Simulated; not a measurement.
**Single-point calculation, with input and output: CoO**

- system: CoO (R3m, 4 atoms in the cell)
- method: DFT PBE+U, scalar-relativistic, plane waves, PAW, Ueff = 3.32 eV on Co d, spin-polarised

The structure derives from a Materials Project entry. Figures and captions count atoms from 1; the log counts them from 0 in places.

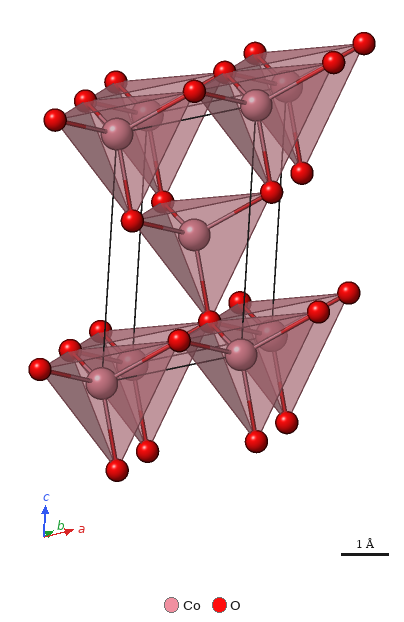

*The structure (polyhedral view of the reduced cell, seen slightly off an axis; polyhedra are completed across the faces of the cell). An atom can appear more than once, as a periodic image.*

Input file
```yaml
crystal:
  lattice:
    - [1.6022198417, 0.9250420569, 5.1329417806]
    - [-1.6022198417, 0.9250420569, 5.1329417806]
    - [0.0, -1.8500841138, 5.1329417806]
  atoms:
    - { symbol: Co, position: [0.99948773, 0.99948773, 0.99948773], spin: -3.0 }
    - { symbol: Co, position: [0.49949059, 0.49949059, 0.49949059], spin: 3.0 }
    - { symbol: O, position: [0.37549553, 0.37549553, 0.37549553] }
    - { symbol: O, position: [0.8755255, 0.8755255, 0.8755255] }
basis:
  ecutwfc: 420
kpoints:
  mp_grid: { grid: [6, 6, 6] }
hamiltonian:
  xc: pbe
  hubbard: { sites: [{ species: Co, l: d, u_eff: 3.32 }] }
scf:
  occupations: { method: gaussian, width: 0.1 }
  lower_state_search: "off"
output:
  forces: true
  stress: true
  eigenvalues: true
  populations: true
magnetization:
  spin_polarized: true
```

Hardware: 4 threads of Oxide Virtual Turin-like (Zen 5), 32 GiB of memory available, shared host.

Run as:
```bash
dft run input.yaml --threads 4 --pin off --max-ram 10240MiB --backend cpu --events-out ev --progress --plain --runs-dir out
```

Output
```
basis.fft_grid_basis auto: the FFT boxes are laid along the combinations [[1, 0, -1], [0, 1, -1], [0, 0, 1]] of the cell's own vectors, 3.204, 3.204 and 5.456 Å long. The dense box has 24×24×40 points. Along the cell's own vectors, as sized, it would have 40×40×40, 2.78 times as many. Of the 6 symmetry operations that the crystal satisfies within crystal.symmetry.tolerance (time reversal apart; of a slab, those that keep its plane) the dense box along the cell's own vectors carries 6, and the one as laid loses 4 of those. basis.fft_grid_basis: typed keeps the cell's own vectors: state it where this run's energies or levels are differenced outside the engine with another run's, or held beside a run that keeps those vectors.
Co: projections on atomic orbitals take those of the free atom [Ne] 3s2 3p6 3d7 4s2, of charge +0.00 (hamiltonian.pseudopotentials.projection_atoms); the dataset's partial waves leave at most 1.4e-6 of an orbital's norm unspanned inside its sphere
O: projections on atomic orbitals take those of the free atom [He] 2s2 2p4, of charge +0.00 (hamiltonian.pseudopotentials.projection_atoms); the dataset's partial waves leave at most 1.9e-8 of an orbital's norm unspanned inside its sphere
Engine: dft, x86_64-unknown-linux-gnu
Pseudopotentials: kind: paw
Pseudopotential: Co, paw, valence charge 17, recommended cutoff 420 eV (normal), Co.paw
Pseudopotential: O, paw, valence charge 6, recommended cutoff 420 eV (normal), O.paw
Functional definition: PBE
  parameter kappa = 0.804
  parameter beta = 0.06672455060314922
  exchange = pbe_x(kappa = kappa, mu = beta*pi^2/3)
  correlation = pbe_c(beta = beta)
Crystal: 4 atoms, lattice volume = 45.646 Å³
Basis set: ecut = 420 eV, 911 PW (Γ), FFT grids on a1−a3, a2−a3, a3, exchange–correlation on 48×48×80 points (8 copies of the dense FFT grid, shifted against one another)
Bands: 32, of which v1, the nominal top of the filled ones, is band 23 counted from 1 (22 counted from 0)
Symmetry: 6 space group operations
Space group: R3m (ITA 160), of the structure as read, at distance tolerance 3.6e-5 Å
Magnetic group: BNS 160.65 (UNI 1295), of the structure as read, at distance tolerance 3.6e-5 Å
k-points: 32 of 216 (time reversal used)
Non-local potential: Co, projectors of the file, l = 0: 3, l = 1: 2, l = 2: 3, l = 3: 1
Non-local potential: O, projectors of the file, l = 0: 2, l = 1: 2, l = 2: 1
PAW form: soft (Blöchl's): semilocal exchange-correlation on the pseudo side does not see the compensation charge
PAW one-centre angular grid: Co, 590 points (default); XC on 64 Gauss nodes
PAW one-centre angular grid: O, 110 points (default); XC on 64 Gauss nodes
Initial density: superposition of atomic densities (chi_scale 0.1, normalization cell, long waves kept (reshape's long-wave potential 0.00 eV rms))
Starting moments: Σ|m| = 6 μB on 2 of 4 sites
Starting magnetic order: compensated ferrimagnet; no operation exchanges its spin sublattices
Initial wavefunctions: pseudopotential atomic-orbital guess
Functional: x = pbe(κ = 0.804, μ = 0.2195149727645171), c = pbe(β = 0.06672455060314922)
SCF iter   1: F=—  HF=-11384.046087 eV  |F-HF|=—  |Δ(HF+E_count)|=         —  Δρ=1.85e-1 (↑1.85e-1 ↓1.85e-1)  dr2=3.45e1  dr2_m=4.22e0  M=-0.001 μB ∫|m|=3.847 μB  β_m=0.30  ethr=3.10e-3  ⟨swp⟩=5.2  Hψ=7509  notcnv=0  defer=44
preconditioner: auto → Kerker (q_TF=auto, 2.732 Å⁻¹)  [metal: Δε(μ)=0.030 eV  Ē_g=12.835 eV  σ=0.100 eV  W_gap=0.17  n_scr=16 (ndim 8)  ℏωp=30.1 eV  f_vac=0.000  D(μ)=3.19/eV (n_scr^D=28)]
spin=Collinear: Kerker preconditioning applied to the charge; magnetization (m = ρ↑ − ρ↓) channel mixes plain (no charge-response kernel on spin).
SCF iter   2: F=—  HF=-11380.780852 eV  |F-HF|=—  |Δ(HF+E_count)|=    3.27e0  Δρ=5.26e-2 (↑5.26e-2 ↓5.26e-2)  dr2=1.50e0  dr2_m=4.29e-1  M=0.001 μB ∫|m|=5.352 μB  β_m=0.30  ethr=3.10e-3  ⟨swp⟩=3.0  Hψ=4754  notcnv=0  defer=210
Mixer restart at iter 2: flushing history
preconditioner: auto → none  [insulator: Δε(μ)=0.118 eV  Ē_g=12.633 eV  σ=0.100 eV  W_gap=0.58  n_scr=16 (ndim 8)  ℏωp=30.1 eV  f_vac=0.000  D(μ)=2.22/eV (n_scr^D=22)  ε∞_Penn≈6.7]
spin-set hold released at iteration 2 (the charge has settled, or the pull on large starting moments outlasts its swing): the magnetisation degrees of freedom join the quasi-Newton model from the next iteration; the mixer history was flushed
SCF iter   3: F=—  HF=-11381.308228 eV  |F-HF|=—  |Δ(HF+E_count)|=   5.27e-1  Δρ=4.02e-2 (↑4.01e-2 ↓4.02e-2)  dr2=5.21e-1  dr2_m=3.79e-1  M=-0.000 μB ∫|m|=5.270 μB  β_m=0.58  ethr=3.10e-3  ⟨swp⟩=3.0  Hψ=3856  notcnv=0  defer=238
SCF iter   4: F=—  HF=-11382.955690 eV  |F-HF|=—  |Δ(HF+E_count)|=    1.65e0  Δρ=3.93e-2 (↑3.91e-2 ↓3.93e-2)  dr2=1.57e0  dr2_m=6.42e-2  M=0.000 μB ∫|m|=5.484 μB  β_m=0.61  ethr=1.13e-3  ⟨swp⟩=3.4  Hψ=3900  notcnv=0  defer=226
SCF iter   5: F=—  HF=-11383.133392 eV  |F-HF|=—  |Δ(HF+E_count)|=   1.78e-1  Δρ=1.35e-2 (↑1.35e-2 ↓1.27e-2)  dr2=3.19e-2  dr2_m=4.90e-2  M=0.000 μB ∫|m|=5.492 μB  β_m=0.60  ethr=1.13e-3  ⟨swp⟩=2.8  Hψ=4480  notcnv=0  defer=230
SCF iter   6: F=—  HF=-11383.136753 eV  |F-HF|=—  |Δ(HF+E_count)|=   3.36e-3  Δρ=7.54e-3 (↑6.83e-3 ↓7.54e-3)  dr2=4.13e-2  dr2_m=5.33e-3  M=-0.000 μB ∫|m|=5.484 μB  β_m=0.59  ethr=6.93e-5  ⟨swp⟩=2.0  Hψ=4378  notcnv=0  defer=230
SCF iter   7: F=—  HF=-11383.129840 eV  |F-HF|=—  |Δ(HF+E_count)|=   6.91e-3  Δρ=3.29e-3 (↑3.29e-3 ↓2.07e-3)  dr2=4.89e-3  dr2_m=1.46e-3  M=0.000 μB ∫|m|=5.484 μB  β_m=0.63  ethr=6.93e-5  ⟨swp⟩=2.0  Hψ=2985  notcnv=0  defer=230
SCF iter   8: F=—  HF=-11383.134629 eV  |F-HF|=—  |Δ(HF+E_count)|=   4.79e-3  Δρ=2.38e-3 (↑1.72e-3 ↓2.38e-3)  dr2=5.58e-3  dr2_m=1.46e-4  M=-0.000 μB ∫|m|=5.490 μB  β_m=0.47  ethr=1.06e-5  ⟨swp⟩=2.0  Hψ=3419  notcnv=0  defer=230
SCF iter   9: F=—  HF=-11383.133620 eV  |F-HF|=—  |Δ(HF+E_count)|=   1.01e-3  Δρ=4.81e-4 (↑4.81e-4 ↓4.36e-4)  dr2=1.29e-4  dr2_m=3.49e-5  M=0.000 μB ∫|m|=5.491 μB  β_m=0.65  ethr=1.06e-5  ⟨swp⟩=2.3  Hψ=2924  notcnv=0  defer=230
SCF iter  10: F=—  HF=-11383.133715 eV  |F-HF|=—  |Δ(HF+E_count)|=   9.54e-5  Δρ=2.99e-4 (↑2.94e-4 ↓2.99e-4)  dr2=3.26e-5  dr2_m=1.80e-5  M=0.000 μB ∫|m|=5.491 μB  β_m=0.83  ethr=2.80e-7  ⟨swp⟩=2.2  Hψ=3366  notcnv=0  defer=230
SCF iter  11: F=—  HF=-11383.133800 eV  |F-HF|=—  |Δ(HF+E_count)|=   8.43e-5  Δρ=2.18e-4 (↑2.02e-4 ↓2.18e-4)  dr2=5.54e-5  dr2_m=3.19e-6  M=-0.000 μB ∫|m|=5.492 μB  β_m=0.80  ethr=7.09e-8  ⟨swp⟩=2.0  Hψ=3293  notcnv=0  defer=230
SCF iter  12: F=—  HF=-11383.133823 eV  |F-HF|=—  |Δ(HF+E_count)|=   2.31e-5  Δρ=2.56e-4 (↑2.56e-4 ↓2.16e-4)  dr2=9.66e-5  dr2_m=1.13e-6  M=0.000 μB ∫|m|=5.492 μB  β_m=0.61  ethr=7.09e-8  ⟨swp⟩=2.0  Hψ=2790  notcnv=0  defer=230
SCF iter  13: F=—  HF=-11383.133808 eV  |F-HF|=—  |Δ(HF+E_count)|=   1.52e-5  Δρ=1.26e-4 (↑1.26e-4 ↓1.04e-4)  dr2=1.77e-5  dr2_m=8.23e-7  M=0.000 μB ∫|m|=5.492 μB  β_m=0.47  ethr=7.09e-8  ⟨swp⟩=2.0  Hψ=2759  notcnv=0  defer=230
SCF iter  14: F=—  HF=-11383.133804 eV  |F-HF|=—  |Δ(HF+E_count)|=   3.12e-6  Δρ=2.47e-5 (↑2.47e-5 ↓1.38e-5)  dr2=2.00e-7  dr2_m=1.16e-7  M=0.000 μB ∫|m|=5.492 μB  β_m=0.61  ethr=3.85e-8  ⟨swp⟩=2.1  Hψ=2591  notcnv=0  defer=230
SCF iter  15: F=-11383.133805 eV  HF=-11383.133805 eV  |F-HF|=2.64e-9  |Δ(HF+E_count)|=   8.76e-8  Δρ=8.52e-6 (↑8.52e-6 ↓7.03e-6)  dr2=1.68e-8  dr2_m=1.86e-8  M=0.000 μB ∫|m|=5.492 μB  ethr=2.17e-10  ⟨swp⟩=9.9  Hψ=9097  notcnv=0
SCF 1 converged in 15 iterations: F = -11383.133805 eV  dr2 = 1.68e-8
  greatest PAW one-centre occupation: 1.003 electrons in one spin orbital (limit 2), on the Co atom at site 0 (counted from 0), in its partial waves of l = 1
```

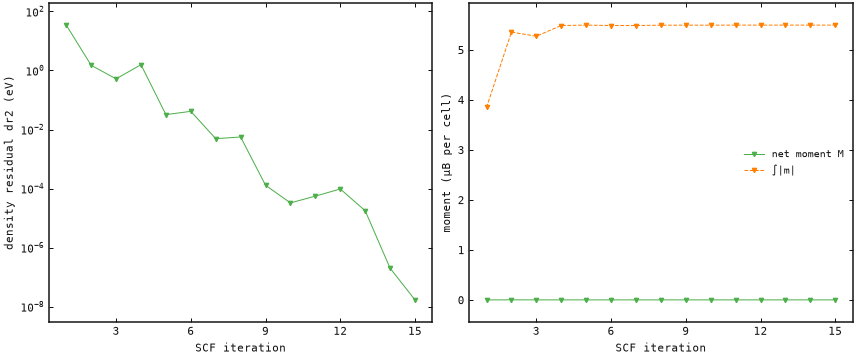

*Convergence of the self-consistent field: density residual dr2 and magnetic moment against the SCF iteration.*

The residual comes down, with one marked jump up, by a factor of about 3, at step 4. The net moment stays at 0.0 μB per cell.

```
SCF converged after 15 iterations
Magnetization: 0.0000 μB (23.0000 up, 23.0000 down)
Absolute magnetization: 5.4881 μB (∫|ρ↑−ρ↓|, with the PAW one-centre terms)
Spin contamination: 2.8711 ħ² per cell (⟨S²⟩ above its minimum at these occupations)
Per-site moments (μB) at R_I (Å): [(-2.3312918645366745, 0.7874100006093925), (2.331658666046673, 0.7876185372767301), (-0.09085773300651903, 0.7876185372767301), (0.09081028366550631, 0.7874100006093925)]
Free energy (F): -11383.133805 eV
Harris-Foulkes:  -11383.133805 eV  (|F-HF|=2.64e-9)
Internal energy: -11383.133805 eV  (E = F + TS)
E sigma→0 (E₀):  -11383.133805 eV
Fermi energy:    11.048443 eV
--- Per-component energies (eV) ---
  E_band       = -754.058683
  E_kinetic    = 1239.208098
  E_local      = -7749.163410  (includes V_loc(G=0)·N_el)
  E_nonlocal   = 1026.614164
  E_hartree    = 3198.218176
  E_xc         = -458.175238
  E_vxc        = -588.694989  (∫ρ·V_xc dr)
  E_hubbard    = 1.410254  (on-site DFT+U / exact-exchange correction)
  E_vhub       = -21.536459  (the Hubbard potential's part of the band-sum identity)
  E_paw        = -3353.841287  (= ΣΔE_a)
  E_vpaw       = -1056.940026  (= ΣTr[D̂ρ^β])
  E_aug_tail   = 0.005269  (compensation charges beyond the density's cutoff)
  E_ewald      = -5287.409829
  E_smearing   = -0.000000  (= −TS)
  E_closure    = -0.000000  (closes the sum)
  Σ components = -11383.133805   (vs F -11383.133805, Δ=0.00e0)
--- Forces (eV/Å), atoms counted from 1 ---
  atom   1  Co     0.00000000    -0.00000000     0.09992828
  atom   2  Co     0.00000000    -0.00000000     0.09566056
  atom   3  O      0.00000000     0.00000000    -0.09303291
  atom   4  O     -0.00000000     0.00000000    -0.10252459
  max |Σ_I F_I| component: 3.13e-5 eV/Å
--- Stress (GPa, compression-positive) ---
        9.906978       0.000000       0.000000
        0.000000       9.906978      -0.000000
        0.000000       0.000000      11.607224
  P = ⅓ Tr σ = 10.4737 GPa (104.737 kbar)
--- Band table (eV; the first three rows and the last of 64) ---
  k-point 0 ↑: bands = ["-85.5991", "-82.5394", "-48.9825", "-48.8310", "-48.8310", "-45.9515", "-45.8556", "-45.8556", "-8.3900", "-7.6807", "4.3813", "4.3841", "4.3841", "4.9696", "6.2784", "6.2784", "7.7085", "7.7085", "8.9145", "8.9145", "9.0426", "10.3153", "10.3153", "11.5386", "13.9716", "14.4851", "14.4851", "17.0542", "18.9089", "24.6820", "24.6820", "25.3879"]
  k-point 1 ↑: bands = ["-85.5988", "-82.5391", "-48.9821", "-48.8347", "-48.8320", "-45.9511", "-45.8600", "-45.8567", "-8.2467", "-7.6265", "4.2512", "4.5244", "4.6057", "5.0345", "5.9249", "6.3006", "7.4976", "7.7114", "8.5470", "8.8667", "9.2515", "9.6922", "10.1530", "12.6899", "13.7682", "14.1762", "14.3188", "18.0394", "18.9671", "22.9396", "23.8102", "24.8043"]
  k-point 2 ↑: bands = ["-85.5984", "-82.5384", "-48.9813", "-48.8421", "-48.8338", "-45.9502", "-45.8687", "-45.8588", "-7.9332", "-7.5343", "4.1470", "4.8122", "4.8423", "5.0848", "5.6906", "6.3907", "6.9912", "7.6663", "8.0217", "8.7527", "8.8197", "9.7562", "9.8033", "13.0136", "13.4696", "13.9570", "15.1567", "18.6883", "19.8452", "21.4461", "21.8772", "24.0576"]
  k-point 31 ↓: bands = ["-85.5981", "-82.5403", "-48.9813", "-48.8300", "-48.8300", "-45.9526", "-45.8566", "-45.8566", "-8.1274", "-7.9548", "3.9501", "4.4039", "4.4039", "5.2811", "6.3880", "6.3880", "7.5874", "7.5874", "8.6753", "8.6753", "8.9692", "10.5518", "10.5518", "13.2313", "13.9324", "14.4686", "14.4686", "14.7566", "21.7520", "22.0526", "25.0884", "25.0884"]
Occupation matrices written to [file]
--- Löwdin populations: 4 sites ---
  site symbol       q [e]    m [muB]
     0     Co     15.8497    -2.5526
     1     Co     15.8497     2.5527
     2      O      7.0082    -0.1424
     3      O      7.0082     0.1423
  spilling = 0.006181 (of n_electrons = 46.000000)
```

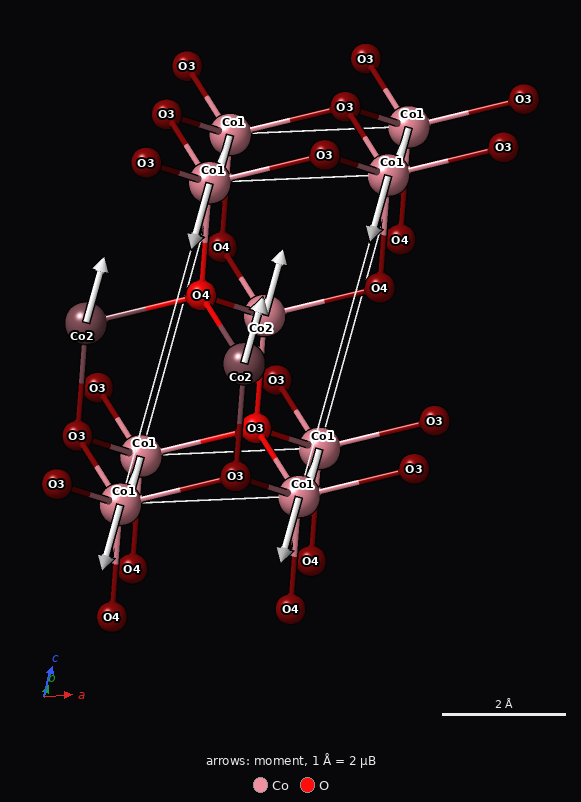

*Magnetic moments of the sites as white arrows (ball-and-stick view of the reduced cell, seen at an oblique angle; neighbours outside the cell are drawn fainter; atoms are numbered from 1 in the order of the input); small moments hardly show. The run is collinear, so the axis drawn is arbitrary.*

Site moments: Co2 (2.33 μB); Co1 (−2.33 μB); O3 (−0.09 μB); O4 (0.09 μB). They are counted near the atoms and needn't add up to the moment of the cell.

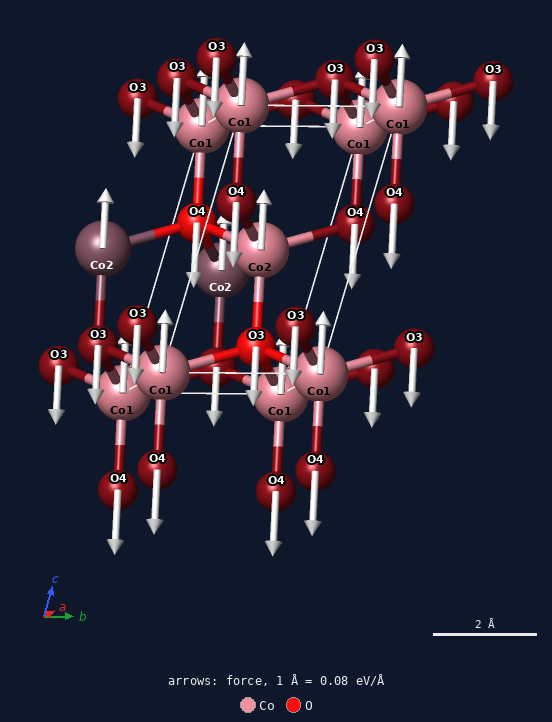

*Forces on the atoms as white arrows (ball-and-stick view of the reduced cell, seen at an oblique angle; neighbours outside the cell are drawn fainter; atoms are numbered from 1 in the order of the input).*

The largest act on O4 (0.10 eV/Å); Co1, Co2 (0.10 eV/Å); O3 (0.09 eV/Å). The geometry is not a stationary point of this energy.

Key numbers

```json
{"quantity": "outcome", "value": "converged"}
{"quantity": "space group (tolerance 0.01 Å)", "value": "R3m (160)"}
{"quantity": "electrons treated", "value": "46"}
{"quantity": "free energy", "value": "−11383.1338 eV"}
{"quantity": "Fermi energy", "value": "11.048 eV"}
{"quantity": "gap on the k-point mesh", "value": "0.99 eV"}
{"quantity": "net moment of the cell", "value": "0.00 μB"}
{"quantity": "integrated absolute moment", "value": "5.49 μB"}
{"quantity": "pressure", "value": "10.47 GPa"}
{"quantity": "largest force (length of the vector)", "value": "0.103 eV/Å"}
{"quantity": "wall time", "value": "3.8 s (CPU time 13 s)"}
{"quantity": "peak memory", "value": "0.45 GiB"}
```

The electronic state found may not be the lowest one. The cell is under a pressure of 10.5 GPa at this level, so it is not at its equilibrium volume.
